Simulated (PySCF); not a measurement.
# PO (Phosphorus monoxide): UPBE/cc-pVTZ

What is the vertical ionisation energy of PO (Phosphorus monoxide) at UPBE/cc-pVTZ? The job is set up through a Python script.

Program for the calculation: PySCF 2.14.0.

2 further runs of the same task are left out: 2 set aside as unsound or not needed. Runs told in other sessions of the task aren't counted.

## Step 1: Starting point

PO: 2 atoms, total charge 0, spin state doublet. As SMILES, `O=[P]`. Geometry: relaxed at GFN2-xTB.

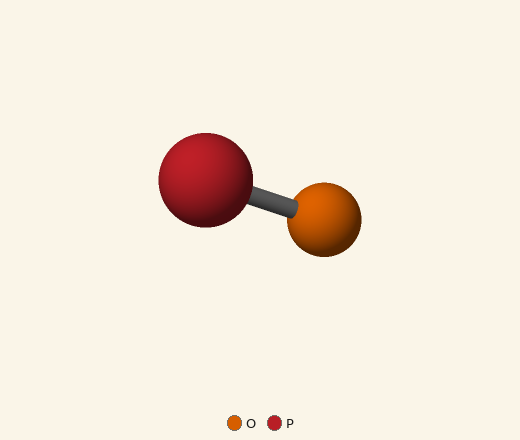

Viewed from a chosen angle; oxygen orange, phosphorus red.

## Step 2: The energy at UPBE/cc-pVTZ

job.py reads:

```python
# Phosphorus monoxide
from pyscf import gto, dft

mol = gto.M(
    atom='''
O        0.000000       0.000000       0.000000
P        0.000000       0.000000       1.455090
''',
    max_memory=1860,
    spin=1,
    basis='cc-pvtz',
    verbose=4,
    charge=0,
)

myscf = dft.UKS(mol, xc='pbe')
myscf.conv_tol = 1e-10
myscf.grids.level = 5
myscf.kernel()
if not myscf.converged:
    myscf = myscf.newton().run(myscf.mo_coeff, myscf.mo_occ)

e_tot = myscf.e_tot
print('Final energy', e_tot)
```

Command:

```
$ OMP_NUM_THREADS=1 python job.py
```

The log of the run:

```text
PySCF version 2.14.0

[INPUT] num. atoms = 2
[INPUT] num. electrons = 23
[INPUT] charge = 0
[INPUT] spin (= nelec alpha-beta = 2S) = 1
[INPUT] symmetry False subgroup None
[INPUT] Mole.unit = angstrom
[INPUT] Symbol           X                Y                Z      unit          X                Y                Z       unit  Magmom
[INPUT]  1 O      0.000000000000   0.000000000000   0.000000000000 AA    0.000000000000   0.000000000000   0.000000000000 Bohr   0.0
[INPUT]  2 P      0.000000000000   0.000000000000   1.455090000000 AA    0.000000000000   0.000000000000   2.749721586593 Bohr   0.0

nuclear repulsion = 43.6407818831825
number of shells = 18
number of NR pGTOs = 101
number of NR cGTOs = 64
basis = cc-pvtz
ecp = {}

******** <class 'pyscf.dft.uks.UKS'> ********
method = UKS
initial guess = minao
damping factor = 0
level_shift factor = 0
DIIS = <class 'pyscf.scf.diis.CDIIS'>
diis_start_cycle = 1
diis_space = 8
diis_damp = 0
SCF conv_tol = 1e-10
SCF conv_tol_grad = None
SCF max_cycles = 50
direct_scf = True
direct_scf_tol = 1e-13
number electrons alpha = 12  beta = 11
XC library pyscf.dft.libxc version 7.0.0
    S. Lehtola, C. Steigemann, M. J.T. Oliveira, and M. A.L. Marques.,  SoftwareX 7, 1–5 (2018)
XC functionals = pbe
    J. P. Perdew, K. Burke, and M. Ernzerhof.,  Phys. Rev. Lett. 77, 3865 (1996)
    J. P. Perdew, K. Burke, and M. Ernzerhof.,  Phys. Rev. Lett. 78, 1396 (1997)
    J. P. Perdew, K. Burke, and M. Ernzerhof.,  Phys. Rev. Lett. 77, 3865 (1996)
    J. P. Perdew, K. Burke, and M. Ernzerhof.,  Phys. Rev. Lett. 78, 1396 (1997)
radial grids:
    Treutler-Ahlrichs [JCP 102, 346 (1995); DOI:10.1063/1.469408] (M4) radial grids

becke partition: Becke, JCP 88, 2547 (1988); DOI:10.1063/1.454033
pruning grids: <function nwchem_prune>
grids dens level: 5
symmetrized grids: False
atomic radii adjust function: <function treutler_atomic_radii_adjust>
small_rho_cutoff = 0
Set gradient conv threshold to 1e-05
tot grids = 86568
init E= -416.533725866753

[... the frontier-level lines of each cycle are left out ...]



cycle= 1 E= -416.147958295585  delta_E= 0.386  |g|= 0.705  |ddm|= 1.03
cycle= 2 E= -413.30586112026  delta_E= 2.84  |g|= 2.27  |ddm|= 1.47
cycle= 3 E= -416.344797263106  delta_E= -3.04  |g|= 0.0978  |ddm|= 1.33
cycle= 4 E= -416.342902095537  delta_E= 0.0019  |g|= 0.111  |ddm|= 0.16
cycle= 5 E= -416.349526944103  delta_E= -0.00662  |g|= 0.0144  |ddm|= 0.0665
cycle= 6 E= -416.349615036889  delta_E= -8.81e-05  |g|= 0.00196  |ddm|= 0.00787
cycle= 7 E= -416.349616471127  delta_E= -1.43e-06  |g|= 0.000401  |ddm|= 0.00184
cycle= 8 E= -416.349616541624  delta_E= -7.05e-08  |g|= 0.000105  |ddm|= 0.000357
cycle= 9 E= -416.349616546449  delta_E= -4.83e-09  |g|= 6.3e-05  |ddm|= 8.86e-05
cycle= 10 E= -416.349616548531  delta_E= -2.08e-09  |g|= 5.9e-06  |ddm|= 4.31e-05
cycle= 11 E= -416.349616548596  delta_E= -6.48e-11  |g|= 1.55e-06  |ddm|= 1.27e-05
Extra cycle  E= -416.349616548593  delta_E= 2.96e-12  |g|= 3.88e-06  |ddm|= 3.46e-06
converged SCF energy = -416.349616548593  <S^2> = 0.75316682  2S+1 = 2.0031643
Final energy -416.3496165485928
```

Wall time 7.5 s (1 thread of Arm Neoverse V1, shared host); peak memory 0.31 GiB.

## Step 3: The singlet cation at the same level

input.py reads:

```python
from pyscf import gto, dft

molecule = gto.M(
    atom='''
O        0.000000       0.000000       0.000000
P        0.000000       0.000000       1.455090
''',
    basis='cc-pvtz',
    charge=1,
    verbose=4,
    spin=0,
    max_memory=1860,
)

mf = dft.RKS(molecule)
mf.xc = 'pbe'
mf.conv_tol = 1e-10
mf.grids.level = 5
mf.kernel()
if not mf.converged:
    mf = mf.newton().run(mf.mo_coeff, mf.mo_occ)

e_tot = mf.e_tot
print('E = %.10f Eh' % e_tot)
```

Command:

```
$ OMP_NUM_THREADS=1 python input.py
```

The log of the run:

```text
PySCF version 2.14.0

[INPUT] num. atoms = 2
[INPUT] num. electrons = 22
[INPUT] charge = 1
[INPUT] spin (= nelec alpha-beta = 2S) = 0
[INPUT] symmetry False subgroup None
[INPUT] Mole.unit = angstrom
[INPUT] Symbol           X                Y                Z      unit          X                Y                Z       unit  Magmom
[INPUT]  1 O      0.000000000000   0.000000000000   0.000000000000 AA    0.000000000000   0.000000000000   0.000000000000 Bohr   0.0
[INPUT]  2 P      0.000000000000   0.000000000000   1.455090000000 AA    0.000000000000   0.000000000000   2.749721586593 Bohr   0.0

nuclear repulsion = 43.6407818831825
number of shells = 18
number of NR pGTOs = 101
number of NR cGTOs = 64
basis = cc-pvtz
ecp = {}

******** <class 'pyscf.dft.rks.RKS'> ********
method = RKS
initial guess = minao
damping factor = 0
level_shift factor = 0
DIIS = <class 'pyscf.scf.diis.CDIIS'>
diis_start_cycle = 1
diis_space = 8
diis_damp = 0
SCF conv_tol = 1e-10
SCF conv_tol_grad = None
SCF max_cycles = 50
direct_scf = True
direct_scf_tol = 1e-13
XC library pyscf.dft.libxc version 7.0.0
    S. Lehtola, C. Steigemann, M. J.T. Oliveira, and M. A.L. Marques.,  SoftwareX 7, 1–5 (2018)
XC functionals = pbe
    J. P. Perdew, K. Burke, and M. Ernzerhof.,  Phys. Rev. Lett. 77, 3865 (1996)
    J. P. Perdew, K. Burke, and M. Ernzerhof.,  Phys. Rev. Lett. 78, 1396 (1997)
    J. P. Perdew, K. Burke, and M. Ernzerhof.,  Phys. Rev. Lett. 77, 3865 (1996)
    J. P. Perdew, K. Burke, and M. Ernzerhof.,  Phys. Rev. Lett. 78, 1396 (1997)
radial grids:
    Treutler-Ahlrichs [JCP 102, 346 (1995); DOI:10.1063/1.469408] (M4) radial grids

becke partition: Becke, JCP 88, 2547 (1988); DOI:10.1063/1.454033
pruning grids: <function nwchem_prune>
grids dens level: 5
symmetrized grids: False
atomic radii adjust function: <function treutler_atomic_radii_adjust>
small_rho_cutoff = 0
Set gradient conv threshold to 1e-05
Initial guess from minao.
tot grids = 86568
init E= -416.533725866753
  HOMO = -0.387810070153046  LUMO = -0.156672750010092  gap/eV = 6.28957
cycle= 1 E= -415.811579606729  delta_E= 0.722  |g|= 0.997  |ddm|=  1.4
  HOMO = -0.470666998151827  LUMO = -0.337748020373117  gap/eV = 3.61691
cycle= 2 E= -411.724494294983  delta_E= 4.09  |g|= 3.56  |ddm|= 2.16
  HOMO = -0.669588325461509  LUMO = -0.459667529161475  gap/eV = 5.71224
cycle= 3 E= -416.035578556376  delta_E= -4.31  |g|= 0.145  |ddm|= 1.82
  HOMO = -0.652234941392196  LUMO = -0.45092776394968  gap/eV = 5.47785
cycle= 4 E= -416.040616921736  delta_E= -0.00504  |g|= 0.0881  |ddm|= 0.163
  HOMO = -0.657921554168729  LUMO = -0.456678116961723  gap/eV = 5.47611
cycle= 5 E= -416.042473084457  delta_E= -0.00186  |g|= 0.0293  |ddm|= 0.046
  HOMO = -0.657888826521857  LUMO = -0.455743047348884  gap/eV = 5.50067
cycle= 6 E= -416.042648816941  delta_E= -0.000176  |g|= 0.0115  |ddm|= 0.00983
  HOMO = -0.65807302639972  LUMO = -0.455592459604695  gap/eV = 5.50978
cycle= 7 E= -416.042674629916  delta_E= -2.58e-05  |g|= 0.00295  |ddm|= 0.00353
  HOMO = -0.658062085012208  LUMO = -0.455501518787337  gap/eV = 5.51195
cycle= 8 E= -416.042676588182  delta_E= -1.96e-06  |g|= 5.9e-05  |ddm|= 0.00141
  HOMO = -0.658067939585674  LUMO = -0.455507125162922  gap/eV = 5.51196
cycle= 9 E= -416.042676589116  delta_E= -9.35e-10  |g|= 1.86e-05  |ddm|= 3.49e-05
  HOMO = -0.658066629307777  LUMO = -0.455506484591625  gap/eV = 5.51194
cycle= 10 E= -416.042676589184  delta_E= -6.79e-11  |g|= 9.97e-07  |ddm|= 7.48e-06
  HOMO = -0.658066801230207  LUMO = -0.455506661234581  gap/eV = 5.51194
Extra cycle  E= -416.042676589184  delta_E= -5.68e-14  |g|= 1.16e-06  |ddm|= 1.2e-06
converged SCF energy = -416.042676589184
E = -416.0426765892 Eh
```

Run time: 4.2 s. Hardware: 1 thread of Arm Neoverse V1, shared host; peak memory 0.3 GiB.

## Step 4: What came out

At UPBE/cc-pVTZ:

| quantity | value |
| --- | --- |
| doublet PO: total energy | -416.34962 Eh |
| doublet PO: dipole moment | 1.70 D |
| doublet PO: HOMO energy (highest over α and β) | -4.33 eV |
| doublet PO: LUMO energy (lowest over α and β) | -4.15 eV |
| doublet PO: ⟨S²⟩ | 0.753 |
| singlet cation: total energy | -416.04268 Eh |
| singlet cation: HOMO energy | -17.91 eV |
| singlet cation: LUMO energy | -12.39 eV |
| singlet cation: HOMO–LUMO gap | 5.51 eV |
| vertical ionisation energy (to the singlet cation) | 8.352 eV |

What this shows: Removing an electron at fixed nuclei costs 8.35 eV (806 kJ/mol).
